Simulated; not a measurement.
# Cs_B in BP (F-43m), charge +1, part 2 of 2

Aim: the structure, spin and electronic states of Cs_B in BP (F-43m) with charge +1. The model is a cell of 54 host atoms with 1 B taken out and 1 Cs put in.

Plane-wave PAW DFT, r2SCAN; relaxation and single points of a defect supercell at fixed charge in a uniform background.

So far: The starting structure; Relaxing the atoms, r2SCAN.

### 2. Relaxing the atoms, r2SCAN (continued)

Level of this step: plane-wave PAW DFT, r2SCAN; relaxation of all atoms of a defect supercell at fixed charge in a uniform background; PAW set soft_1.

Relaxation path:

| step | energy less that of the first step (eV) | largest force component (eV/Å) |
| --- | --- | --- |
| 1 | 0.0000 | 12.5959 |
| 2 | -11.0279 | 6.7425 |
| 3 | -17.6369 | 3.5685 |
| 4 | -20.7351 | 1.5689 |
| 5 | -21.6528 | 0.2626 |
| 6 | -21.6643 | 0.0622 |
| 7 | -21.6667 | 0.0392 |
| 8 | -21.6674 | 0.0223 |
| 9 | -21.6677 | 0.0126 |

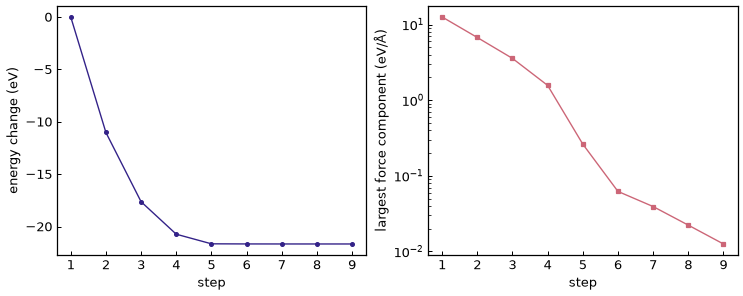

Energy and largest force along the relaxation.

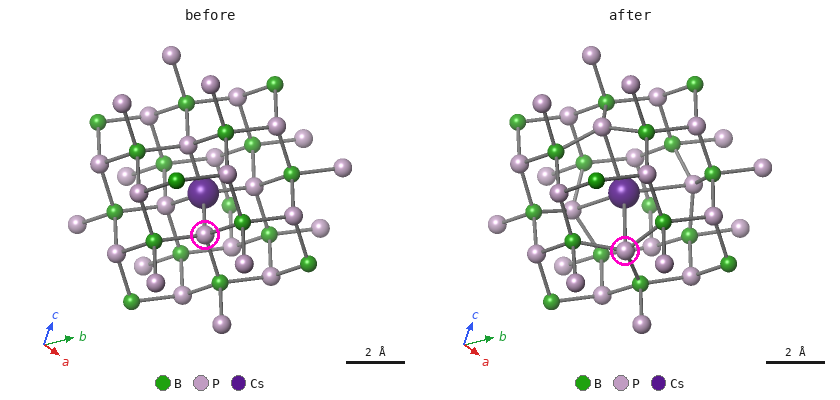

Before and after: the atoms that start within 5 Å of the centre. P40, which moves most, is ringed if it is among them.

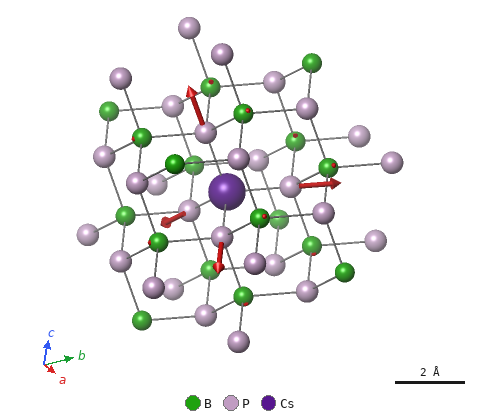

Displacements in the relaxation from the typed sites near the centre, exaggerated, the mean shift taken out; the longest in the cell stands for 0.75 Å.

The atoms that moved most (Å, from the sites as typed, ahead of the random displacement, the mean shift of all atoms taken out):

| atom | dx | dy | dz | length |
| --- | --- | --- | --- | --- |
| P40 | -0.437 | 0.428 | 0.428 | 0.746 |
| P28 | 0.427 | -0.437 | 0.428 | 0.746 |
| P24 | 0.427 | 0.427 | -0.437 | 0.745 |
| P22 | -0.409 | -0.408 | -0.409 | 0.708 |
| B25 | 0.025 | -0.031 | -0.027 | 0.048 |
| B51 | -0.031 | -0.027 | 0.025 | 0.048 |
| B37 | -0.031 | 0.024 | -0.027 | 0.048 |
| B5 | -0.027 | 0.025 | -0.031 | 0.048 |

The largest force component ends at 0.0126 eV/Å, within the tolerance of 0.02 eV/Å. The energy fell by 21.67 eV, counted from the randomly displaced start.

Neighbours of Cs47 at the end:

| atom | distance (Å) |
| --- | --- |
| P24 | 2.697 |
| P40 | 2.697 |
| P28 | 2.698 |
| P22 | 2.712 |
| B11 | 3.213 |
| B43 | 3.214 |
| B53 | 3.214 |
| B5 | 3.244 |
| B9 | 3.244 |
| B37 | 3.244 |
| B51 | 3.245 |
| B25 | 3.245 |
| B35 | 3.246 |
| B41 | 3.273 |
| B45 | 3.273 |
| B29 | 3.274 |

### 3. Single point

This run also reports how far each state near the gap is spread, and the spin density at the nuclei.

qp1_M3.point/input.yaml

```yaml
crystal:
  checkpoint: "../qp1_M3.relax.run"
  host: checkpoint
total_charge: 1
basis:
  ecutwfc: 500
  xc_grid: 2
hamiltonian:
  xc: r2scan
  pseudopotentials: { kind: paw, paw: { folder: soft_1 } }
kpoints:
  mp_grid: { grid: [2, 2, 2], shift: [0.5, 0.5, 0.5] }
magnetization:
  spin_polarized: true
  initial_magnetization: 3
  spin_locking: { lock_magnetization: hard }
scf:
  occupations: { method: fixed }
  max_iter: 80
output:
  forces: true
  eigenvalues: true
  charged_corrections:
    epsilon: 9.31
    static_epsilon: 9.42
    defect_position: [0.666667, 0.333333, 0.666667]
  eigenstates: { localisation: true }
  populations: true
  efg: {}
  band_densities: [{ bands: [v1, v1] }, { bands: [c1, c1] }]
  write_density: true
  write_potential: true
  volumetric_format: npy
checkpoint:
  read: "../qp1_M3.relax.run"
  write: "../qp1_M3.point.run"
  compress: false
  write_wavefunctions: false
  write_every: 100000
```

Started as:

```
> dft run input.yaml --threads 4 --pin off --max-ram 7536MiB --backend cpu --events-out ev --progress --plain --runs-dir out
```

Numbers of over 12 decimals in the logs are rounded to 6 here.

Output:

```text
[...]
crystal.checkpoint: the structure is that of <dir>, a `relax` run, at its step 9: its result, under r2scan at a charge of 1 e; 54 atoms read, 0 with a starting moment; crystal.structure_sha256 for this input is
Cs: output.efg is read without spin–orbit coupling, which moves field gradients at and beside such atoms by some per cent and up to a factor of two; PAW files take it under magnetization.noncollinear and magnetization.spin_orbit
[...]
Crystal: 54 atoms, lattice volume = 630.129 Å³
Basis set: ecut = 500 eV, 16049 PW (Γ), exchange–correlation on 144×144×144 points (8 copies of the dense FFT grid, shifted against one another)
Bands: 166, of which v1, the nominal top of the filled ones, is band 111 counted from 1 (110 counted from 0)
Symmetry: 1 space group operations
[...]
k-points: 4 of 8 (time reversal used)
[...]
Stability of the state it starts from, as read at its close in the collinear treatment: not read, because the mixer in use, unlike msr1, does not test its closes by its own steps (another_mixer); its run was given moments
Starting moments: Σ|m| = 3 μB on 54 of 54 sites; this step starts from the density that it was given
[...]
SCF iter   1: F=—  HF=-30278.403844 eV  |F-HF|=—  |Δ(HF+E_count)|=         —  Δρ=5.20e-7 (↑5.07e-7 ↓5.20e-7)  dr2=4.43e-9  dr2_τ=3.54e-11  dr2_m=5.64e-11  M=3.000 μB ∫|m|=3.156 μB  β_m=1.20  ethr=6.35e-12  ⟨swp⟩=3.8  Hψ=3121  notcnv=0
[...]
SCF iter   2: F=-30278.403844 eV  HF=-30278.403844 eV  |F-HF|=1.15e-9  |Δ(HF+E_count)|=   1.18e-9  Δρ=3.86e-7 (↑3.81e-7 ↓3.86e-7)  dr2=2.47e-9  dr2_τ=1.95e-11  dr2_m=8.22e-12  M=3.000 μB ∫|m|=3.156 μB  ethr=2.00e-12  ⟨swp⟩=8.0  Hψ=5779  notcnv=0
SCF 1 converged in 2 iterations: F = -30278.403844 eV  dr2 = 2.47e-9
[...]
this state was not tested for a lower state beside it, because the mixer in use, unlike msr1, does not test its closes by its own steps (another_mixer; see scf.mixing.algorithm and scf.lower_state_search)
SCF converged after 2 iterations
Magnetization: 3.0000 μB (112.0000 up, 109.0000 down)
Absolute magnetization: 3.1586 μB (∫|ρ↑−ρ↓|, with the PAW one-centre terms)
[...]
Per-site moments (μB) at R_I (Å): [(0.00212829, 0.807224), (0.018730, 0.804755), (0.00266732, 0.807377), [... 51 left out ...]
Free energy (F): -30278.403844 eV
[...]
Internal energy: -30278.403844 eV  (E = F + TS)
E sigma→0 (E₀):  -30278.403844 eV
Fermi energy:    10.362101 (↑ 10.362101, ↓ 9.762736) eV
[...]
--- Forces (eV/Å), atoms counted from 1 ---
  atom   1  B     -0.00201407     0.00067530     0.00038088
  atom   2  P      0.00183089     0.00300176     0.00011845
  [... 19 atoms left out ...]
  atom  22  P      0.00756967     0.00031960     0.00325737
  [... 1 atom left out ...]
  atom  24  P      0.00376761     0.00028826    -0.00688651
  atom  25  B     -0.00127356     0.00292841     0.00371632
  [... 2 atoms left out ...]
  atom  28  P     -0.00735774     0.00039178    -0.00557574
  atom  29  B     -0.00257698    -0.00060759     0.00249176
  [... 5 atoms left out ...]
  atom  35  B     -0.00132913     0.00218985    -0.00229104
  [... 4 atoms left out ...]
  atom  40  P     -0.00090255    -0.00196780     0.00050616
  atom  41  B     -0.00462466    -0.00480593     0.00065702
  [... 3 atoms left out ...]
  atom  45  B     -0.00136304    -0.00177998    -0.00545723
  [... 1 atom left out ...]
  atom  47  Cs     0.00028566    -0.01250804     0.00082989
  [... 7 atoms left out ...]
  max |Σ_I F_I| component: 2.99e-3 eV/Å
--- PAW observables at the nuclei: V_zz in 10²¹ V/m², potentials from the cell's mean, atoms counted from 1 ---
  [... 42 lines on atoms farther from the defect left out ...]
  atom  22  P  V_zz =    +1.464925   η = 0.0029   by run symmetry: allowed
            electrostatic potential = -1496.169084 V   contact ρ = 16086.090055 e/Å³   contact ρ_s (e/Å³): all electrons +1.828966, valence +1.692263
  [... 2 lines on atoms farther from the defect left out ...]
  atom  24  P  V_zz =    +0.330631   η = 0.0954   by run symmetry: allowed
[...]
atom  25  B  V_zz =    +0.219848   η = 0.1528   by run symmetry: allowed
[...]
atom  28  P  V_zz =    +0.328421   η = 0.1131   by run symmetry: allowed
[...]
atom  29  B  V_zz =    +0.232763   η = 0.0131   by run symmetry: allowed
[...]
atom  35  B  V_zz =    +0.219522   η = 0.1625   by run symmetry: allowed
[...]
atom  40  P  V_zz =    +0.331555   η = 0.0979   by run symmetry: allowed
[...]
atom  41  B  V_zz =    +0.232374   η = 0.0055   by run symmetry: allowed
[...]
atom  45  B  V_zz =    +0.232722   η = 0.0037   by run symmetry: allowed
[...]
atom  47  Cs V_zz =    +0.308619   η = 0.1223   by run symmetry: allowed
[...]
--- Charged-cell corrections in eV (Makov–Payne, q = +1.000 e, ε = 9.310 of the electrons, 9.420 with the ions) ---
[...]
E_corr1          = +0.260537  (monopole, q²α_M/2εL)
  F Makov-Payne    = n/a  (the rows are of the electrons' constant alone; dft place-levels tells what screens the charge)
[...]
--- Band table (eV; the first three rows and the last of 8) ---
[...]
[... further k-points left out ...]
--- Löwdin populations: 54 sites ---
  site symbol       q [e]    m [muB]
     0      B      3.6331     0.0056
     1      P      4.2304    -0.0051
  [... 19 atoms left out ...]
    21      P      4.4647     0.4309
  [... 1 atom left out ...]
    23      P      4.4873     0.3702
    24      B      3.6733     0.0790
  [... 2 atoms left out ...]
    27      P      4.4873     0.3699
    28      B      3.6730     0.0676
  [... 5 atoms left out ...]
    34      B      3.6735     0.0790
  [... 4 atoms left out ...]
    39      P      4.4871     0.3700
    40      B      3.6731     0.0677
  [... 3 atoms left out ...]
    44      B      3.6731     0.0676
  [... 1 atom left out ...]
    46     Cs      7.9236     0.0736
  [... 7 atoms left out ...]
  spilling = 0.009921 (of n_electrons = 221.000000)
--- Band densities, each state counted as filled ---
  window                                       electrons  max residual (eV)  cut levels
  bands: [v1, v1]                    1.000000 + 1.000000             1.5e-5           0
  bands: [c1, c1]                    1.000000 + 1.000000             1.6e-5           0
```

It took 55 s on 4 threads of Arm Neoverse V2, shared host; peak memory 3 GiB; 3.6 min of CPU time.

From eigenstates.tsv, first k-point; energies on the run's zero. The participation number counts the atoms that a state is spread over, of 54; bands count from 0.

| spin | band | energy (eV) | occupation | participation | largest share on | share |
| --- | --- | --- | --- | --- | --- | --- |
| down | 103 | 8.538 | 1.00 | 28.9 | B5 | 0.06 |
| down | 104 | 8.595 | 1.00 | 43.8 | B11 | 0.04 |
| down | 105 | 8.595 | 1.00 | 43.8 | B43 | 0.04 |
| down | 106 | 9.172 | 1.00 | 47.6 | P48 | 0.03 |
| down | 107 | 9.172 | 1.00 | 47.6 | P40 | 0.03 |
| down | 108 | 9.261 | 1.00 | 13.5 | P24 | 0.14 |
| down | 109 | 10.408 | 0.00 | 11.2 | P22 | 0.26 |
| down | 110 | 10.549 | 0.00 | 21.5 | P28 | 0.12 |
| down | 111 | 10.550 | 0.00 | 21.5 | P24 | 0.15 |
| down | 112 | 11.607 | 0.00 | 49.3 | P40 | 0.03 |
| down | 113 | 11.607 | 0.00 | 49.3 | P24 | 0.04 |
| up | 106 | 8.577 | 1.00 | 26.8 | P28 | 0.09 |
| up | 107 | 9.041 | 1.00 | 44.5 | P28 | 0.05 |
| up | 108 | 9.041 | 1.00 | 44.5 | P40 | 0.05 |
| up | 109 | 9.643 | 1.00 | 11.8 | P22 | 0.25 |
| up | 110 | 9.935 | 1.00 | 23.8 | P40 | 0.11 |
| up | 111 | 9.936 | 1.00 | 23.7 | P24 | 0.14 |
| up | 112 | 11.557 | 0.00 | 50.0 | P40 | 0.03 |
| up | 113 | 11.557 | 0.00 | 50.0 | P24 | 0.03 |
| up | 114 | 11.672 | 0.00 | 49.9 | P22 | 0.04 |
| up | 115 | 11.913 | 0.00 | 45.3 | P46 | 0.03 |
| up | 116 | 11.914 | 0.00 | 45.3 | P30 | 0.03 |

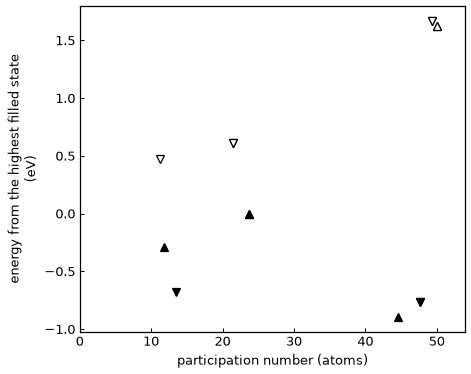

States next to the filling edge at the first k-point: energy against spread. Filled marks are occupied, open marks empty; triangles up and down are the spins.

Under r2SCAN at the first k-point of a 2×2×2 shifted mesh, the highest filled state is spin up, spread over 24 of 54 atoms, and the lowest empty one, 0.47 eV above it, is spin down, spread over 11 of 54 atoms.

Löwdin populations of the atoms near the centre, and their excess over far atoms of the same element, which can also hold differences between inequivalent host sites (the log counts sites from 0):

| atom | distance from the centre (Å) | electrons | excess |
| --- | --- | --- | --- |
| Cs47 | 0.04 | 7.924 | - |
| P22 | 2.67 | 4.465 | 0.210 |
| P28 | 2.71 | 4.487 | 0.232 |
| P24 | 2.71 | 4.487 | 0.232 |
| P40 | 2.72 | 4.487 | 0.232 |
| B29 | 3.24 | 3.673 | 0.043 |
| B45 | 3.24 | 3.673 | 0.043 |
| B35 | 3.24 | 3.673 | 0.044 |

The largest moments in the atoms' spheres: P22 0.13, P24 0.12, P40 0.12, P28 0.12, Cs47 0.07, B9 0.04 μB.

Contact couplings A = (2/3) μ0 ge μB gN μN ρs / (2S h), for each element's most abundant magnetic isotope:

| atom | isotope | distance from the centre (Å) | contact spin density (e/Å³) | A (MHz) |
| --- | --- | --- | --- | --- |
| P22 | 31P | 2.67 | 1.83 | 163.6 |
| P40 | 31P | 2.72 | 1.81 | 162.0 |
| P28 | 31P | 2.71 | 1.81 | 161.9 |
| P24 | 31P | 2.71 | 1.81 | 161.7 |
| Cs47 | 133Cs | 0.04 | 1.97 | 57.6 |
| P20 | 31P | 4.94 | 0.642 | 57.4 |
| P34 | 31P | 4.94 | 0.641 | 57.4 |
| P4 | 31P | 4.94 | 0.641 | 57.3 |
| P32 | 31P | 4.94 | 0.517 | 46.2 |
| P2 | 31P | 4.94 | 0.516 | 46.2 |

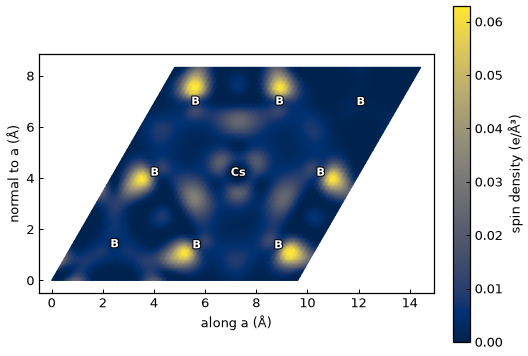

Spin density in the ac plane at fractional y = 0.333, through the centre, with atoms of B and Cs within 0.45 Å of it.

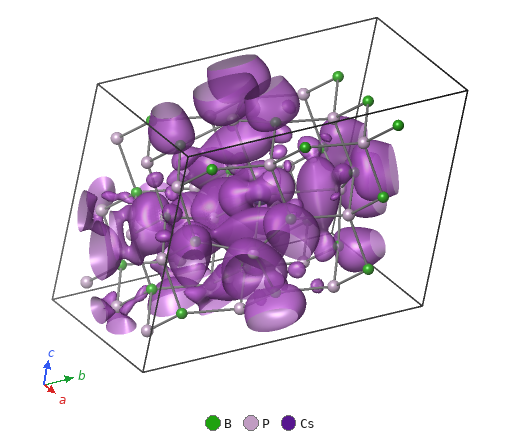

Surface of spin density = 0.0082 e/Å³, which holds about 70 % of the integral of its size.

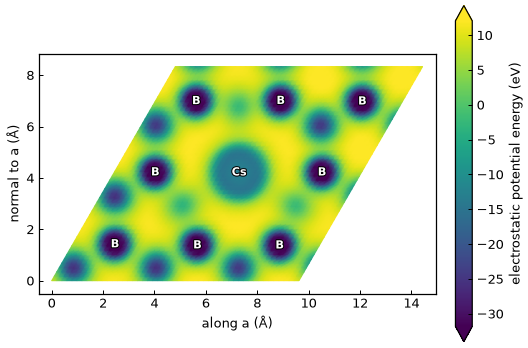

Electrostatic potential energy in the ac plane at fractional y = 0.333, through the centre, with atoms of B and Cs within 0.45 Å of it. With pseudopotentials it is smooth inside the atoms' cores, unlike the true potential.

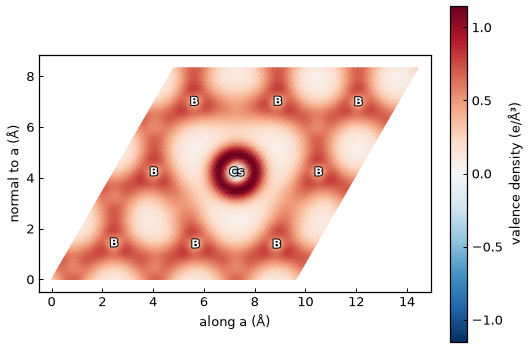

Valence density in the ac plane at fractional y = 0.333, through the centre, with atoms of B and Cs within 0.45 Å of it. It is the smooth field of the valence electrons, not physical close to the nuclei.

From the caveats of place-levels on the r2SCAN run of this state at a 2×2×2 shifted mesh, each cut to its opening words:

- charge +1 (3 μB): how wide its charge is, is not read beside other atoms or cores, and a band state would take no correction
- charge +1 (3 μB): its alignment with the host at atomic sites is doubtful: the mean over the far sites moves by -0.1165 eV from their farther parts to their nearer, more than [...]
- charge +1 (3 μB): flagged: stability check not made

### 4. What came out

```
charge                                                                 : +1
total moment                                                           : 3.00 μB, locked in the input
energy over the lowest state of this charge, uncorrected               : 0.16 eV
energy gained in the first finished relaxation of this state as set up : 21.67 eV, from the randomly displaced start
largest displacement from the ideal sites                              : 0.75 Å
neighbours of Cs47                                                     : P 2.70, P 2.70, P 2.70, P 2.71, B 3.21, B 3.21, B 3.21, B 3.24, B 3.24, B 3.24, B 3.25, B 3.25, B 3.25, B 3.27 Å
correction by place-levels, image charge and alignment (r2SCAN)        : 0.68 eV
move of Cs47 off its site                                              : 0.04 Å
highest filled state at the first k-point                              : spin up, spread over 24 of 54 atoms
lowest empty state at the first k-point                                : 0.47 eV above it, spin down, spread over 11 of 54 atoms
largest contact hyperfine coupling                                     : 164 MHz (31P, P22)
```

What this shows: At charge +1 the cell relaxes by 21.67 eV from its start (a figure that depends in part on that start) in its first finished relaxation; after the last one (r2SCAN) atoms stand up to 0.75 Å from the ideal sites; at the first k-point the highest filled state is spread over 24 of 54 atoms and the lowest empty one lies 0.47 eV above it. place-levels (r2SCAN) holds charge +1 at 1 μB (lowest) and 3 μB (0.16 eV over the lowest), and puts (+1/0) at 0.56 eV above the valence top, with a gap of 1.41 eV. Another run of this charge, with another spin or start, lies 0.16 eV lower under r2SCAN at a 2×2×2 shifted mesh, a margin that sampling or further relaxation can turn. The energy fell by 21.668 eV from the randomly displaced start; against the sites as typed, P40 ends farthest off, by 0.75 Å, once the mean shift is taken out. Limits: r2SCAN makes the gap too small and tends to spread out bound carriers; spin–orbit coupling, which can matter with heavy atoms, is left out.

[Logs are printed without paths, hosts, clocks, repeated set-up lines and the standing remarks that a program may print on its own settings, such as how far it seeks lower states.]

[Hosts, paths, dates, database ids (printed as entryN), source tags and the programs' standing remarks are cut or masked in the printed files.]

[A defect's name tells the site on which it was built; relaxed atoms can leave that site.]

[For some hosts the program warned that the k-mesh of the response run may be too coarse for force constants and the static dielectric constant; such warnings are not shown here.]
